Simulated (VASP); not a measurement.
# Optical absorption of CaO with and without excitons

Lime (CaO) in the cubic space group Fm3̄m, a = 4.813 Å. VASP solved the Bethe–Salpeter equation on G₀W₀ levels that start from PBE, with 3 filled and 4 empty bands. The dashed curve leaves the interaction of electron and hole out. All lines were widened by a Gaussian of 0.71 eV.

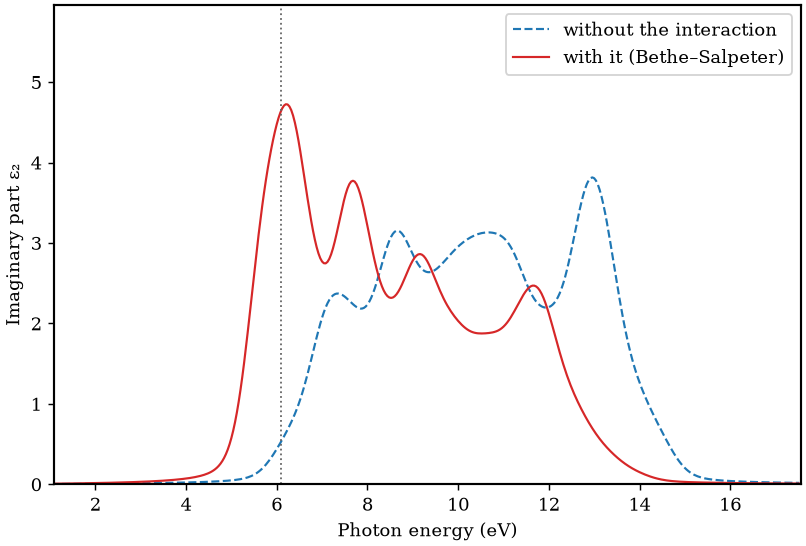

The dotted line marks the smallest vertical gap on the mesh, 6.10 eV. The run's lowest bright exciton lies at 5.58 eV, 0.52 eV below that gap: an electron and a hole bound to each other. The wide lines of the plot merge it with its neighbours. The interaction adds strength to the first part of the spectrum.

On a mesh of 8 × 8 × 8 k-points a binding energy isn't settled, but the trend is clear. Only the bands nearest the gap take part, so both curves lack strength, most of all at high energy.

Unless a measurement is named, the values are calculated.

Measured cost of this study's runs, whether or not they are used above (VASP, PBE, CaO, 2 atoms, k-mesh 8×8×8, cutoff 440 eV), all on 8 MPI ranks of Intel Xeon Platinum 8259CL at 2.50GHz (Skylake/Cascade Lake), shared host:

| run | bands | screening cutoff | runs | wall time |
| --- | --- | --- | --- | --- |
| SCF and bands | – | – | 1 | 7.4 s |
| empty bands | – | – | 1 | 6.8 s |
| ALGO = BSE | 64 | 100 eV | 2 | 67 s to 2 min each |

Each time is that of one step. Some steps read the files of earlier runs, which need not all be listed here.
